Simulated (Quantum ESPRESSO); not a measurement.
## SrO: deformation potentials from strained cells

Aim: how do the band edges of SrO move and split under small strains?

Method: DFT PBE, scalar-relativistic, plane waves, PseudoDojo norm-conserving pseudopotentials, table sr-pbe-0.4.1-standard, in Quantum ESPRESSO 7.5.

The database entry behind the starting cell differs from later determinations by our own check (about 0.5 % short), so it need not match the best structure at ambient conditions.

**1. Starting point**

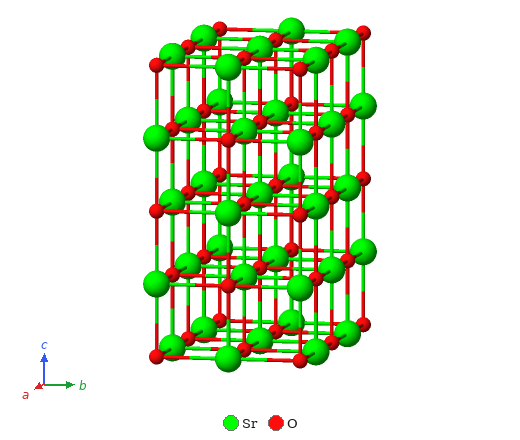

The starting structure, seen slightly off an axis (strontium green, oxygen red). 2×1×2 cells are drawn. This picture shows the conventional cell, with its axes. Some periodic images of atoms are drawn too.

**2. Ground state**

The self-consistent density of the unstrained cell, on which its band runs build.

scf.in reads:

```
&CONTROL
  calculation = 'scf'
  prefix      = 'x'
  outdir      = './tmp'
  pseudo_dir  = './pseudo'
  tprnfor     = .true.
  tstress     = .true.
/
&SYSTEM
  ibrav       = 0
  nat         = 2
  ntyp        = 2
  ecutwfc     = 84.0
  occupations = 'fixed'
  nbnd        = 10
/
&ELECTRONS
  conv_thr         = 1.0d-12
  mixing_beta      = 0.7
  electron_maxstep = 100
/
ATOMIC_SPECIES
 Sr     87.6200  Sr.upf
 O      15.9990  O.upf
CELL_PARAMETERS angstrom
     0.000000000    2.566300000    2.566300000
     2.566300000    0.000000000    2.566300000
     2.566300000    2.566300000    0.000000000
ATOMIC_POSITIONS crystal
 Sr     0.500000000   0.500000000   0.500000000
 O      0.000000000   0.000000000   0.000000000
K_POINTS automatic
 8 8 8 0 0 0
```

On the command line:

```console
$ OMP_NUM_THREADS=1 mpirun -n 4 pw.x -nk 4 -in scf.in > scf.out
```

The program printed:

```text
Program PWSCF v.7.5

     This program is part of the open-source Quantum ESPRESSO suite
     for quantum simulation of materials; please cite
         "P. Giannozzi et al., J. Phys.:Condens. Matter 21 395502 (2009);
         "P. Giannozzi et al., J. Phys.:Condens. Matter 29 465901 (2017);
         "P. Giannozzi et al., J. Chem. Phys. 152 154105 (2020);
     in publications or presentations arising from this work. More details at

     Message from routine setup:
[...]
Total force =     0.000000     Total SCF correction =     0.000000

     Computing stress (Cartesian axis) and pressure

          total   stress  (Ry/bohr**3)                   (kbar)     P=       30.98
   0.00021059   0.00000000   0.00000000           30.98        0.00        0.00
   0.00000000   0.00021059   0.00000000            0.00       30.98        0.00
   0.00000000   0.00000000   0.00021059            0.00        0.00       30.98

     Writing all to output data dir ./tmp/x.save/ :
     XML data file, charge density, pseudopotentials, collected wavefunctions

   JOB DONE.
[key lines of the parts left out:]
!    total energy              =    -101.78263184 Ry
convergence has been achieved in  14 iterations
```

The job ended after 4.8 s (4 MPI ranks of Intel Xeon 6975P-C (Granite Rapids), shared host; peak memory 0.08 GiB).

This step gave:

| Quantity | Value |
| --- | --- |
| free energy | -1384.8233 eV |
| energy per atom | -692.4116 eV |
| volume per atom | 16.90 Å³ |
| pressure | 3.098 GPa |
| gap on the ground-state mesh | 3.320 eV |

At this level the gap is 3.32 eV on the k-mesh of the self-consistent run, which can miss the band edges.

**3. Curvature at the band edges**

Central differences along 13 directions give the curvature at each extremum. Two step lengths are used, which the caption names.

bands.in reads:

```
&CONTROL
  verbosity = 'high'
  calculation = 'bands'
  prefix      = 'x'
  outdir      = './tmp'
  pseudo_dir  = './pseudo'
/
&SYSTEM
  nbnd = 16
  ibrav       = 0
  nat         = 2
  ntyp        = 2
  ecutwfc     = 84.0
  occupations = 'fixed'
/
&ELECTRONS
  diago_full_acc = .true.
  diago_thr_init = 1.0d-9
  conv_thr         = 1.0d-12
  mixing_beta      = 0.7
  electron_maxstep = 100
/
ATOMIC_SPECIES
 Sr     87.6200  Sr.upf
 O      15.9990  O.upf
CELL_PARAMETERS angstrom
     0.000000000    2.566300000    2.566300000
     2.566300000    0.000000000    2.566300000
     2.566300000    2.566300000    0.000000000
ATOMIC_POSITIONS crystal
 Sr     0.500000000   0.500000000   0.500000000
 O      0.000000000   0.000000000   0.000000000
K_POINTS crystal
 212
   0.000000000 -0.500000000 -0.500000000 1
   0.000000000 -0.483662427 -0.483662427 1
   0.016337573 -0.500000000 -0.483662427 1
   0.016337573 -0.483662427 -0.500000000 1
   0.011552409 -0.488447591 -0.476895182 1
  -0.011552409 -0.488447591 -0.500000000 1
   0.011552409 -0.476895182 -0.488447591 1
  -0.011552409 -0.500000000 -0.488447591 1
      [... 204 more points cut here ...]
```

On the command line:

```console
$ OMP_NUM_THREADS=1 mpirun -n 4 pw.x -nk 4 -in bands.in > bands.out
```

The program printed:

```text
[banner, memory and clock lines left out]
Program PWSCF v.7.5

     Atomic positions and unit cell read from directory:
     ./tmp/x.save/

     Message from routine setup:
     using ibrav=0 with symmetry is DISCOURAGED, use correct ibrav instead

     G-vector sticks info

     bravais-lattice index     =            0
     lattice parameter (alat)  =       6.8584  a.u.
     unit-cell volume          =     228.1124 (a.u.)^3
     number of atoms/cell      =            2
     number of atomic types    =            2
     number of electrons       =        16.00
[...]
k =-0.6840-0.0000 0.0000 (  2958 PWs)   bands (ev):

   -24.0236  -6.9788  -6.7361  -6.2058  -6.2058   7.6879   8.0192   8.0192
[...]
k =-0.7071 0.0231 0.0000 (  2958 PWs)   bands (ev):

[...]
k =-0.7071 0.0000 0.0231 (  2958 PWs)   bands (ev):

[...]
[... levels at further points cut ...]
          k =-0.6804-0.0267-0.0267 (  2969 PWs)   bands (ev):

   -24.0237  -7.0210  -6.7319  -6.2029  -6.1625   7.6831   7.9909   8.0047
    11.4611  16.0115  18.2602  18.3876  19.2514  19.5015  21.9309  24.5973

     XML data file, pseudopotentials, collected wavefunctions
```

Wall time 16 s (4 MPI ranks); peak memory 0.08 GiB; 62 s of CPU time.

This step gave:

```
gap                             : 3.320 eV
least direct gap at the extrema : 3.394 eV
```

Principal masses from central differences at 0.008 and 0.03 1/Å; none where several bands meet, where no mass tensor could be fitted or where the gap at the point is too small for a parabola; 0.04 and 0.08 1/Å away from Γ, extrapolated to zero step, since the plane-wave count jumps with k. Band extrema:

```tsv
band	point	k1	k2	k3	valleys in the zone	degeneracy	E - E_VBM (eV)	direct gap there (eV)	m1 (m_e)	m2 (m_e)	m3 (m_e)	DOS mass of one valley (m_e)	conductivity mass (m_e)	non-parabolicity (1/eV)
conduction	X	0	0.5	0.5	3	1	3.32	3.394	0.398	0.398	1.22	0.578	0.514	-
conduction	Γ	0	0	0	1	1	4.059	4.059	0.341	0.341	0.341	0.341	0.341	-
valence	Γ	0	0	0	1	3	0	4.059	-	-	-	-	-	-
valence	X	0	0.5	0.5	3	2	-0.0744	3.394	-	-	-	-	-	-
```

The refined gap is 3.320 eV, within a few meV of the value on the ground-state mesh. The valence top is threefold here, which spin–orbit coupling would split.

**4. Ground state of the strained cell: uniform, +1 %**

Uniform scaling of the cell gives the volume potentials and the stiffness against it.

The cell differs from the one that the last finished run ended in (a 3.629 → 3.666 Å, b 3.629 → 3.666 Å, c 3.629 → 3.666 Å).

scf.in, as its differences from that of step 2:

```diff
@@ -17,3 +17,3 @@
 &ELECTRONS
-  conv_thr         = 1.0d-12
+  conv_thr         = 1.0d-10
   mixing_beta      = 0.7
@@ -25,5 +25,5 @@
 CELL_PARAMETERS angstrom
-     0.000000000    2.566300000    2.566300000
-     2.566300000    0.000000000    2.566300000
-     2.566300000    2.566300000    0.000000000
+     0.000000000    2.591963000    2.591963000
+     2.591963000    0.000000000    2.591963000
+     2.591963000    2.591963000    0.000000000
 ATOMIC_POSITIONS crystal
@@ -32,2 +32,2 @@
 K_POINTS automatic
- 8 8 8 0 0 0
+ 6 6 6 0 0 0
```

On the command line:

```console
$ OMP_NUM_THREADS=1 mpirun -n 4 pw.x -nk 4 -in scf.in > scf.out
```

The program printed:

```text
[banner, memory and clock lines left out]
Program PWSCF v.7.5

     Message from routine setup:
     using ibrav=0 with symmetry is DISCOURAGED, use correct ibrav instead

     G-vector sticks info

     bravais-lattice index     =            0
     lattice parameter (alat)  =       6.9270  a.u.
     unit-cell volume          =     235.0244 (a.u.)^3
     number of atoms/cell      =            2
     number of atomic types    =            2
     number of electrons       =        16.00
[...]
atom    2 type  2   force =     0.00000000    0.00000000    0.00000000

     Total force =     0.000000     Total SCF correction =     0.000000

     Computing stress (Cartesian axis) and pressure

          total   stress  (Ry/bohr**3)                   (kbar)     P=        3.43
   0.00002328  -0.00000000  -0.00000000            3.43       -0.00       -0.00
  -0.00000000   0.00002328  -0.00000000           -0.00        3.43       -0.00
   0.00000000  -0.00000000   0.00002328            0.00       -0.00        3.43

     XML data file, charge density, pseudopotentials, collected wavefunctions
[key lines of the parts left out:]
!    total energy              =    -101.78342731 Ry
convergence has been achieved in  11 iterations
```

Elapsed: 2.8 s, on 4 MPI ranks; peak memory 0.4 GiB.

A gap read on the k-mesh alone can miss the band edges.

**5. Strained cell: uniform, +1 %**

The levels at the band extrema in this cell.

bands.in reads:

```
&CONTROL
  verbosity = 'high'
  calculation = 'bands'
  prefix      = 'x'
  outdir      = './tmp'
  pseudo_dir  = './pseudo'
/
&SYSTEM
  nbnd = 16
  ibrav       = 0
  nat         = 2
  ntyp        = 2
  ecutwfc     = 84.0
  occupations = 'fixed'
/
&ELECTRONS
  diago_full_acc = .true.
  diago_thr_init = 1.0d-9
  conv_thr         = 1.0d-10
  mixing_beta      = 0.7
  electron_maxstep = 100
/
ATOMIC_SPECIES
 Sr     87.6200  Sr.upf
 O      15.9990  O.upf
CELL_PARAMETERS angstrom
     0.000000000    2.591963000    2.591963000
     2.591963000    0.000000000    2.591963000
     2.591963000    2.591963000    0.000000000
ATOMIC_POSITIONS crystal
 Sr     0.500000000   0.500000000   0.500000000
 O      0.000000000   0.000000000   0.000000000
K_POINTS crystal
 4
   0.000000000  0.500000000  0.500000000 1
   0.500000000  0.000000000  0.500000000 1
   0.500000000  0.500000000  0.000000000 1
   0.000000000  0.000000000  0.000000000 1
```

On the command line:

```console
$ OMP_NUM_THREADS=1 mpirun -n 4 pw.x -nk 4 -in bands.in > bands.out
```

The program printed:

```text
[banner, memory and clock lines left out]
Program PWSCF v.7.5

     Atomic positions and unit cell read from directory:
     ./tmp/x.save/

     Message from routine setup:
     using ibrav=0 with symmetry is DISCOURAGED, use correct ibrav instead

     G-vector sticks info

     bravais-lattice index     =            0
     lattice parameter (alat)  =       6.9270  a.u.
     unit-cell volume          =     235.0244 (a.u.)^3
     number of atoms/cell      =            2
     number of atomic types    =            2
     number of electrons       =        16.00
[...]
-24.4807  -7.1880  -7.1865  -6.6378  -6.6378   7.3204   7.6739   7.6739
    11.1000  15.4400  17.8448  17.8865  18.7253  18.7253  21.1923  23.8613

          k = 0.0000 0.7071 0.0000 (  3026 PWs)   bands (ev):

   -24.4807  -7.1880  -7.1865  -6.6378  -6.6378   7.3204   7.6739   7.6739
[...]
k = 0.0000 0.0000 0.7071 (  3026 PWs)   bands (ev):

[...]
k = 0.0000 0.0000 0.0000 (  3119 PWs)   bands (ev):

   -24.6405  -7.2246  -6.2985  -6.2985  -6.2985   7.7685   7.7685   7.7685
    11.6123  13.9802  13.9802  13.9802  16.0976  16.0976  20.1443  30.5587

     XML data file, pseudopotentials, collected wavefunctions
```

Wall time 1.3 s (4 MPI ranks); peak memory 0.4 GiB.

From the highest filled level of the list; bands 1 to 8 are filled. Levels at the listed points:

```tsv
k1	k2	k3	band 6 (eV)	band 7 (eV)	band 8 (eV)	band 9 (eV)	band 10 (eV)	band 11 (eV)
0	0.5	0.5	-0.4481	-0.0946	-0.0946	3.332	7.672	10.08
0.5	0	0.5	-0.4481	-0.0946	-0.0946	3.332	7.672	10.08
0.5	0.5	0	-0.4481	-0.0946	-0.0946	3.332	7.672	10.08
0	0	0	0	0	0	3.844	6.212	6.212
```

**6. Ground state of the strained cell: uniform, -1 %**

The opposite sign, so that central differences cancel the even orders.

The cell differs from the one that the last finished run ended in (a 3.666 → 3.593 Å, b 3.666 → 3.593 Å, c 3.666 → 3.593 Å).

scf.in, as its differences from that of step 4:

```diff
@@ -25,5 +25,5 @@
 CELL_PARAMETERS angstrom
-     0.000000000    2.591963000    2.591963000
-     2.591963000    0.000000000    2.591963000
-     2.591963000    2.591963000    0.000000000
+     0.000000000    2.540637000    2.540637000
+     2.540637000    0.000000000    2.540637000
+     2.540637000    2.540637000    0.000000000
 ATOMIC_POSITIONS crystal
```

On the command line:

```console
$ OMP_NUM_THREADS=1 mpirun -n 4 pw.x -nk 4 -in scf.in > scf.out
```

The program printed:

```text
[banner, memory and clock lines left out]
Program PWSCF v.7.5

     Message from routine setup:
     using ibrav=0 with symmetry is DISCOURAGED, use correct ibrav instead

     G-vector sticks info

     bravais-lattice index     =            0
     lattice parameter (alat)  =       6.7898  a.u.
     unit-cell volume          =     221.3372 (a.u.)^3
     number of atoms/cell      =            2
     number of atomic types    =            2
     number of electrons       =        16.00
[...]
atom    2 type  2   force =    -0.00000000   -0.00000000    0.00000000

     Total force =     0.000000     Total SCF correction =     0.000000

     Computing stress (Cartesian axis) and pressure

          total   stress  (Ry/bohr**3)                   (kbar)     P=       62.72
   0.00042634   0.00000000   0.00000000           62.72        0.00        0.00
   0.00000000   0.00042634   0.00000000            0.00       62.72        0.00
   0.00000000   0.00000000   0.00042634            0.00        0.00       62.72

     XML data file, charge density, pseudopotentials, collected wavefunctions
[key lines of the parts left out:]
!    total energy              =    -101.78047507 Ry
convergence has been achieved in  11 iterations
```

Run time: 2.5 s. Hardware: 4 MPI ranks; peak memory 0.4 GiB; 9.1 s of CPU time.

The run ends at a pressure of 6.27 GPa.

**7. Strained cell: uniform, -1 %**

bands.in, as its differences from that of step 5:

```diff
@@ -26,5 +26,5 @@
 CELL_PARAMETERS angstrom
-     0.000000000    2.591963000    2.591963000
-     2.591963000    0.000000000    2.591963000
-     2.591963000    2.591963000    0.000000000
+     0.000000000    2.540637000    2.540637000
+     2.540637000    0.000000000    2.540637000
+     2.540637000    2.540637000    0.000000000
 ATOMIC_POSITIONS crystal
```

On the command line:

```console
$ OMP_NUM_THREADS=1 mpirun -n 4 pw.x -nk 4 -in bands.in > bands.out
```

The program printed:

```text
[banner, memory and clock lines left out]
Program PWSCF v.7.5

     Atomic positions and unit cell read from directory:
     ./tmp/x.save/

     Message from routine setup:
     using ibrav=0 with symmetry is DISCOURAGED, use correct ibrav instead

     G-vector sticks info

     bravais-lattice index     =            0
     lattice parameter (alat)  =       6.7898  a.u.
     unit-cell volume          =     221.3372 (a.u.)^3
     number of atoms/cell      =            2
     number of atomic types    =            2
     number of electrons       =        16.00
[...]
-23.5516  -6.6192  -6.4275  -5.7643  -5.7643   8.0969   8.3837   8.3837
    11.7378  16.5730  18.9165  19.0888  19.8870  19.8870  22.6797  25.3023

          k = 0.0000 0.7071 0.0000 (  2874 PWs)   bands (ev):

   -23.5516  -6.6192  -6.4275  -5.7643  -5.7643   8.0969   8.3837   8.3837
[...]
k = 0.0000 0.0000 0.7071 (  2874 PWs)   bands (ev):

[...]
k = 0.0000 0.0000 0.0000 (  2891 PWs)   bands (ev):

   -23.7599  -6.6250  -5.3535  -5.3535  -5.3535   8.4352   8.4352   8.4352
    12.7185  14.7852  14.7852  14.7852  17.0387  17.0387  21.0824  32.0749

     XML data file, pseudopotentials, collected wavefunctions
```

Run time: 1.4 s. Hardware: 4 MPI ranks; peak memory 0.4 GiB; 4.9 s of CPU time.

From the highest filled level of the list; bands 1 to 8 are filled. Levels at the listed points:

```tsv
k1	k2	k3	band 6 (eV)	band 7 (eV)	band 8 (eV)	band 9 (eV)	band 10 (eV)	band 11 (eV)
0	0.5	0.5	-0.3383	-0.0515	-0.0515	3.303	8.138	10.48
0.5	0	0.5	-0.3383	-0.0515	-0.0515	3.303	8.138	10.48
0.5	0.5	0	-0.3383	-0.0515	-0.0515	3.303	8.138	10.48
0	0	0	0	0	0	4.283	6.35	6.35
```

**8. Ground state of the strained cell: along z, +1 %**

A stretch along z lowers the symmetry: it can split degenerate edges and shift valleys on the z axis against those on x and y.

The cell differs from the one that the last finished run ended in (a 3.593 → 3.647 Å, b 3.593 → 3.647 Å, c 3.593 → 3.629 Å, γ 60.0 → 59.7°).

scf.in, as its differences from that of step 6:

```diff
@@ -25,5 +25,5 @@
 CELL_PARAMETERS angstrom
-     0.000000000    2.540637000    2.540637000
-     2.540637000    0.000000000    2.540637000
-     2.540637000    2.540637000    0.000000000
+     0.000000000    2.566300000    2.591963000
+     2.566300000    0.000000000    2.591963000
+     2.566300000    2.566300000    0.000000000
 ATOMIC_POSITIONS crystal
```

On the command line:

```console
$ OMP_NUM_THREADS=1 mpirun -n 4 pw.x -nk 4 -in scf.in > scf.out
```

The program printed:

```text
[banner, memory and clock lines left out]
Program PWSCF v.7.5

     Message from routine setup:
     using ibrav=0 with symmetry is DISCOURAGED, use correct ibrav instead

     G-vector sticks info

     bravais-lattice index     =            0
     lattice parameter (alat)  =       6.8928  a.u.
     unit-cell volume          =     230.3935 (a.u.)^3
     number of atoms/cell      =            2
     number of atomic types    =            2
     number of electrons       =        16.00
[...]
atom    2 type  2   force =     0.00000000    0.00000000    0.00000000

     Total force =     0.000000     Total SCF correction =     0.000000

     Computing stress (Cartesian axis) and pressure

          total   stress  (Ry/bohr**3)                   (kbar)     P=       21.60
   0.00017586  -0.00000000   0.00000000           25.87       -0.00        0.00
  -0.00000000   0.00017586   0.00000000           -0.00       25.87        0.00
  -0.00000000   0.00000000   0.00008872           -0.00        0.00       13.05

     XML data file, charge density, pseudopotentials, collected wavefunctions
[key lines of the parts left out:]
!    total energy              =    -101.78296721 Ry
convergence has been achieved in  11 iterations
```

It took 4.1 s on 4 MPI ranks; peak memory 0.4 GiB.

The run ends at a pressure of 2.16 GPa.

**9. Strained cell: along z, +1 %**

bands.in, as its differences from that of step 7:

```diff
@@ -26,5 +26,5 @@
 CELL_PARAMETERS angstrom
-     0.000000000    2.540637000    2.540637000
-     2.540637000    0.000000000    2.540637000
-     2.540637000    2.540637000    0.000000000
+     0.000000000    2.566300000    2.591963000
+     2.566300000    0.000000000    2.591963000
+     2.566300000    2.566300000    0.000000000
 ATOMIC_POSITIONS crystal
```

On the command line:

```console
$ OMP_NUM_THREADS=1 mpirun -n 4 pw.x -nk 4 -in bands.in > bands.out
```

The program printed:

```text
[banner, memory and clock lines left out]
Program PWSCF v.7.5

     Atomic positions and unit cell read from directory:
     ./tmp/x.save/

     Message from routine setup:
     using ibrav=0 with symmetry is DISCOURAGED, use correct ibrav instead

     G-vector sticks info

     bravais-lattice index     =            0
     lattice parameter (alat)  =       6.8928  a.u.
     unit-cell volume          =     230.3935 (a.u.)^3
     number of atoms/cell      =            2
     number of atomic types    =            2
     number of electrons       =        16.00
[...]
-24.1745  -7.0042  -6.9342  -6.3641  -6.3506   7.5906   7.8759   7.9182
    11.2972  15.8079  18.1939  18.2895  19.0438  19.1660  21.7061  24.2988

          k = 0.0000 0.7107 0.0000 (  2982 PWs)   bands (ev):

   -24.1745  -7.0042  -6.9342  -6.3641  -6.3506   7.5906   7.8759   7.9182
[...]
k = 0.0000 0.0000 0.7036 (  2994 PWs)   bands (ev):

[...]
k = 0.0000 0.0000 0.0000 (  2999 PWs)   bands (ev):

   -24.3509  -7.0310  -5.9940  -5.9869  -5.9869   7.9623   7.9961   7.9961
    11.9683  14.1940  14.2691  14.2691  16.3425  16.4717  20.4523  30.8558

     XML data file, pseudopotentials, collected wavefunctions
```

Wall time 1.3 s (4 MPI ranks); peak memory 0.4 GiB.

From the highest filled level of the list; bands 1 to 8 are filled. Levels at the listed points:

```tsv
k1	k2	k3	band 6 (eV)	band 7 (eV)	band 8 (eV)	band 9 (eV)	band 10 (eV)	band 11 (eV)
0	0.5	0.5	-0.4055	-0.1202	-0.0778	3.301	7.812	10.2
0.5	0	0.5	-0.4055	-0.1202	-0.0778	3.301	7.812	10.2
0.5	0.5	0	-0.4653	-0.0798	-0.0798	3.337	7.811	10.21
0	0	0	-0.0337	0	0	3.972	6.198	6.273
```

[end of part 1 of 2]

[Launcher and loader lines and one remark on files are left out of these logs.]

[Logs are printed without paths, hosts, clocks, repeated set-up lines and the standing remarks that a program may print on its own settings, such as how far it seeks lower states.]

[Hosts, paths, dates, database ids (printed as entryN), source tags and the programs' standing remarks are cut or masked in the printed files.]
